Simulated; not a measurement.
# triplet H2 at 6 levels

Aim: a comparison of 6 runs (U-r2SCAN0/aug-cc-pVTZ, UB3LYP/aug-cc-pVTZ, UCAM-B3LYP/aug-cc-pVTZ, USVWN5/aug-cc-pVTZ, UCCSDT(Q)/aug-cc-pVTZ, UCCSD(T)/aug-cc-pVTZ) of triplet H2. 

The calculation is run with an electronic-structure code.

13 further runs of the same task are left out: 13 set aside as unsound or not needed.

**Experimental background.**

H₂ is two protons held by a single σ bond made of one electron pair, and its light nuclei make zero-point motion and isotopic mass matter in almost every measured energy. Coulomb explosion imaging of a supersonic jet gives an equilibrium distance of 1.34 a.u., from a Morse fit to the measured potential [9]. This is unusually short against the accepted value of about 1.4 a.u. and is a poor test of a calculated bond length.

The strength of the bond has been measured very precisely in D₂. Laser spectroscopy of a supersonic beam gives an adiabatic ionization energy of 124745.39374 ± 0.00003 cm⁻¹ between rovibrational ground levels, and a thermochemical cycle then gives D₀ = 36748.36228 ± 0.00003 cm⁻¹ for the centroid of the N = 0 level [5]. The static well depth of D₂ is greater than D₀ by the zero-point energy, roughly 0.19 eV. The static adiabatic ionization energy lies above the measured one by roughly 0.09 eV, because the ion is more weakly bound and has less zero-point energy.

Rotation of H₂ appears in the Raman spectrum of para-enriched gas at about 3 bar and room temperature, with lines at 355 (J = 0→2), 586 (1→3), 812 (2→4) and 1032 cm⁻¹ (3→5) [6]. High in the ground-state well, the v = 11 levels of H₂ with J = 1, 3, 4 and 5 lie at 32937.7554 ± 0.0016, 33186.4791 ± 0.0016, 33380.1025 ± 0.0033 and 33615.5371 ± 0.0018 cm⁻¹ above v = 0, J = 0; they were extracted from two-photon EF–X transitions using known EF level energies [7]. They test the anharmonic part of the potential, not a harmonic frequency.

Electronic excitation weakens the bond. In VUV absorption of D₂, the B state has its v = 0 and v = 1 levels (J = 0) at 90633.47 and 91575.79 cm⁻¹ above the ground level, each ± 0.03 cm⁻¹ [4], a much smaller vibrational spacing than in the ground state. The C ¹Πᵤ⁻ level with v = 0, J = 1 lies at 99424.672 ± 0.006 cm⁻¹, an earlier laser value quoted in [4]. The Q(1) line of the D–X (0,0) band of D₂ is at 113162.66 ± 0.06 cm⁻¹ [8].

Electron energy loss shows broader envelopes. Fits averaged over beam energies of 14–25 keV put the main excitation peak at 12.67 ± 0.02 eV in H₂ and 12.80 ± 0.04 eV in D₂, for gas at about 30 K [2]. A fit with three excitation peaks at 18.6 keV, on gas with 96 % D₂, gives 11.793 ± 0.020, 12.730 ± 0.005 and 14.875 ± 0.011 eV [3]. The two D₂ values near 12.8 eV are not the same quantity: the first is the only excitation peak in its fit, the second is one of three.

The closed shell interacts only weakly with rare gases. At room temperature, the second virial coefficient of the deuteron shielding of dilute D₂, after subtraction of an estimated bulk susceptibility term, is −0.55 ± 0.20 in He, 0.27 ± 0.09 in Ne and −3.78 ± 0.62 ppm mL/mol in Ar [1]. The Ne value is a small difference of two large terms and is opposite in sign to the calculated −0.38 ppm mL/mol, so its sign is not secure.

Sources

[1] "Weak intermolecular interactions in gas-phase NMR" (2011, arXiv:1107.5261)
[2] "Electron scattering on hydrogen and deuterium molecules at 14-25 keV by the "Troitsk nu-mass" experiment" (2016, arXiv:1603.04243)
[3] "Precision measurement of the electron energy-loss function in tritium and deuterium gas for the KATRIN experiment" (2021, arXiv:2105.06930)
[4] "VUV Fourier-transform absorption study of the Lyman and Werner bands in D2" (2012, arXiv:1204.3024)
[5] "Improved Ionization and Dissociation Energies of the Deuterium Molecule" (2022, arXiv:2202.00532)
[6] "Reconversion of Parahydrogen Gas in Surfactant-Coated Glass NMR Tubes" (2023, doi:10.3390/molecules28052329)
[7] "Precision measurements and test of molecular theory in highly excited vibrational states of H2 (v = 11)" (2016, doi:10.1007/s00340-016-6570-1)
[8] "VUV Spectroscopic Study of the D^1\Pi State of Molecular Deuterium" (2013, arXiv:1301.0415)
[9] "Determination of the He-He, Ne-Ne, Ar-Ar, and H$_{2}$ interaction potential by wave function imaging" (2018, arXiv:1802.02787)

The runs below aren't set against these values.

## 1. The molecule

H2 has 2 atoms, charge 0, and is taken as a triplet. As SMILES of the parent species, `[H][H]`. The shape is that of a PBE0-D4/def2-TZVP optimisation. That shape belongs to the parent species and isn't relaxed for this state.

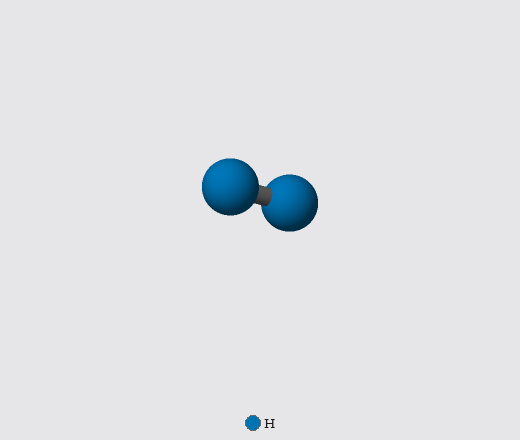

The structure, seen from a chosen angle (hydrogen blue).

## 2. A single-point energy at U-r2SCAN0/aug-cc-pVTZ (run 1)

Input file job.yaml:

```yaml
crystal:
  periodic: [false, false, false]
  atoms:
    - {symbol: H, position_ang: [0.319300, -0.099200, 0.165500]}
    - {symbol: H, position_ang: [-0.319300, 0.099200, -0.165500]}
basis:
  gaussian: {orbitals: aug-cc-pVTZ}
magnetization: {spin_polarized: true, initial_magnetization: 2}
hamiltonian: {xc: {name: r2SCAN0}}
accuracy: high
output: {orbitals: {seedname: orbitals}}
```

Run with:

```bash
$ dft run job.yaml --threads 1 --pin off --max-ram 3480MiB --events-out events.jsonl --progress --plain --runs-dir runs
```

Log:

```text
Warning: RAYON_NUM_THREADS=1 ignored (pool sized by the plan → 1); use --threads N
Functional definition: r2SCAN0
  name "r2SCAN0"
  parameter a = 0.25
  parameter k0 = 0.174
  parameter k1 = 0.065
  parameter a1 = 4.9479
  exchange = (1 - a)*r2scan_x(k0 = k0, k1 = k1, a1 = a1) + a*exact_x
  correlation = r2scan_c
520 factors; integrals over basis functions are off by at most 2.4e-9 eV
mean field evaluation 1: about -21.4988 eV, gradient 3.1e0 eV
mean field evaluation 2: about -21.5813 eV, gradient 3.4e-1 eV
mean field evaluation 4: about -21.5776 eV, gradient 3.4e-1 eV
mean field evaluation 8: about -21.5792 eV, gradient 3.2e-4 eV
mean field evaluation 16: about -21.5792 eV, gradient 2.2e-8 eV
mean field -21.57917688 eV, -0.7930201236 hartree, gradient 2.2e-8 eV, S^2 2.000000; 0 other end points of the search recorded, 0 dependent functions left out
reference -21.57919296 eV, -0.7930207143 hartree; 2, 0 occupied and 44, 46 virtual orbitals, 520 factors
Total energy: -21.57919296 eV, -0.7930207143 hartree
```

Run time: 0.81 s. Hardware: 1 thread of Intel Xeon Platinum 8488C (Sapphire Rapids), shared host.

## 3. The energy at UB3LYP/aug-cc-pVTZ (run 2)

Input file input.yaml:

```yaml
crystal:
  periodic: [false, false, false]
  atoms:
    - {symbol: H, position_ang: [0.319300, -0.099200, 0.165500]}
    - {symbol: H, position_ang: [-0.319300, 0.099200, -0.165500]}
basis:
  gaussian:
    orbitals: aug-cc-pVTZ
magnetization:
  spin_polarized: true
  initial_magnetization: 2
hamiltonian:
  xc: {name: B3LYP}
accuracy: high
output: {orbitals: {seedname: orbitals}}
```

Run with:

```bash
$ dft run input.yaml --threads 1 --pin off --max-ram 3480MiB --events-out events.jsonl --progress --plain --runs-dir runs
```

Log:

```text
Warning: RAYON_NUM_THREADS=1 ignored (pool sized by the plan → 1); use --threads N
Functional definition: B3LYP
  name "B3LYP"
  parameter a0 = 0.2
  parameter ax = 0.72
  parameter ac = 0.81
  exchange = (1 - a0 - ax)*slater_x + ax*b88_x + a0*exact_x
  correlation = (1 - ac)*vwn_rpa_c + ac*lyp_c
520 factors; integrals over basis functions are off by at most 2.4e-9 eV
mean field evaluation 1: about -21.5997 eV, gradient 2.4e0 eV
mean field evaluation 2: about -21.6508 eV, gradient 2.6e-1 eV
mean field evaluation 4: about -21.6453 eV, gradient 2.5e-1 eV
mean field evaluation 8: about -21.6464 eV, gradient 6.9e-4 eV
mean field evaluation 16: about -21.6464 eV, gradient 9.6e-8 eV
mean field -21.64635634 eV, -0.7954889229 hartree, gradient 9.6e-8 eV, S^2 2.000000; 0 other end points of the search recorded, 0 dependent functions left out
reference -21.64639035 eV, -0.7954901730 hartree; 2, 0 occupied and 44, 46 virtual orbitals, 520 factors
Total energy: -21.64639035 eV, -0.7954901730 hartree
```

Wall time 0.77 s (1 thread of Intel Xeon Platinum 8488C (Sapphire Rapids), shared host).

Runs 3 to 4 aren't shown in full; the table further down has their settings and results.

## 4. The energy at UCCSDT(Q)/aug-cc-pVTZ (run 5)

Input file molecule.yaml:

```yaml
crystal:
  periodic: [false, false, false]
  atoms:
    - symbol: H
      position_ang: [0.319300, -0.099200, 0.165500]
    - symbol: H
      position_ang: [-0.319300, 0.099200, -0.165500]
basis:
  gaussian:
    orbitals: aug-cc-pVTZ
total_charge: 0
magnetization:
  spin_polarized: true
  initial_magnetization: 2
correlation:
  method: ccsdt_q
  frozen_orbitals: {H: 0}
accuracy: high
scf:
  omitted_lower_state_checks: [cluster_reference, increment]
```

Run with:

```bash
$ dft run molecule.yaml --threads 1 --pin off --max-ram 3480MiB --events-out events.jsonl --progress --plain --runs-dir runs
```

Log (excerpt; [...] marks lines left out):

```text
Warning: RAYON_NUM_THREADS=1 ignored (pool sized by the plan → 1); use --threads N
Functional definition: HF
  name "HF"
[...]
520 factors; integrals over basis functions are off by at most 2.4e-9 eV
[...]
mean field -21.23853329 eV, -0.7805017025 hartree, gradient 2.7e-8 eV, S^2 2.000000; 0 other end points of the search recorded, 0 dependent functions left out
reference -21.23853329 eV, -0.7805017025 hartree; 2, 0 occupied and 44, 46 virtual orbitals, 520 factors
second order -0.11177321 eV of doubles, -0.00000000 eV of singles
cycle   1  -0.14050064 eV  change   -2.9e-2 eV  update   1.2e-2
[...]
cycle  13  -0.15281605 eV  change   2.7e-11 eV  update  3.5e-11
perturbative correction 0.00000000 eV, 0.0000000000 hartree
Total energy: -21.39134934 eV, -0.7861175887 hartree
Checks for a lower state left out: cluster_reference, increment
```

It took 1.8 s on 1 thread of Intel Xeon Platinum 8488C (Sapphire Rapids), shared host; peak memory 0.18 GiB.

## 5. A single-point energy at UCCSD(T)/aug-cc-pVTZ (run 6)

input.yaml: that of step 3 with these lines changed.

```diff
@@ -8,2 +8,3 @@
     orbitals: aug-cc-pVTZ
+total_charge: 0
 magnetization:
@@ -11,5 +12,7 @@
   initial_magnetization: 2
-hamiltonian:
-  xc: {name: B3LYP}
+correlation:
+  method: ccsd_t
+  frozen_orbitals: {H: 0}
 accuracy: high
-output: {orbitals: {seedname: orbitals}}
+scf:
+  omitted_lower_state_checks: [cluster_reference, increment]
```

Run with:

```bash
$ dft run input.yaml --threads 1 --pin off --max-ram 3480MiB --events-out events.jsonl --progress --plain --runs-dir runs
```

Log (excerpt; [...] marks lines left out):

```text
Warning: RAYON_NUM_THREADS=1 ignored (pool sized by the plan → 1); use --threads N
[... 2 set-up lines as earlier in the session ...]
[...]
520 factors; integrals over basis functions are off by at most 2.4e-9 eV
[...]
mean field -21.23853329 eV, -0.7805017025 hartree, gradient 2.7e-8 eV, S^2 2.000000; 0 other end points of the search recorded, 0 dependent functions left out
reference -21.23853329 eV, -0.7805017025 hartree; 2, 0 occupied and 44, 46 virtual orbitals, 520 factors
second order -0.11177321 eV of doubles, -0.00000000 eV of singles
cycle   1  -0.14050064 eV  change   -2.9e-2 eV  update   1.2e-2
[...]
cycle  13  -0.15281605 eV  change  -8.3e-11 eV  update  1.6e-10
perturbative correction 0.00000000 eV, 0.0000000000 hartree
Total energy: -21.39134934 eV, -0.7861175887 hartree
Checks for a lower state left out: cluster_reference, increment
```

Wall time 0.69 s (1 thread of Intel Xeon Platinum 8488C (Sapphire Rapids), shared host); peak memory 0.16 GiB.

## 6. Overview of the runs

```csv
run,level,frozen core orbitals,energy (Eh),HOMO energy (eV),⟨S²⟩,wall time
1,U-r2SCAN0/aug-cc-pVTZ,–,-0.793021,-3.46,2.000,0.81 s
2,UB3LYP/aug-cc-pVTZ,–,-0.795490,-3.19,2.000,0.77 s
3,UCAM-B3LYP/aug-cc-pVTZ,–,-0.786052,-4.41,2.000,0.62 s
4,USVWN5/aug-cc-pVTZ,–,-0.760578,-2.50,2.000,0.43 s
5,UCCSDT(Q)/aug-cc-pVTZ,0,-0.786118,–,2.000,1.8 s
6,UCCSD(T)/aug-cc-pVTZ,0,-0.786118,–,2.000,0.69 s
```

## 7. Results

| quantity | value |
| --- | --- |
| run 6: total energy | -0.78612 Eh |
| run 6: correlation energy | -5.6 mEh |
| run 6: (T) correction | 0.00 mEh |
| run 6: ⟨S²⟩ of the reference determinant | 2.000 |
| run 6: T1 diagnostic | 0.001 |

Totals of different functionals can't be ranked against each other. All runs together took 5.1 s, the longest 1.8 s.
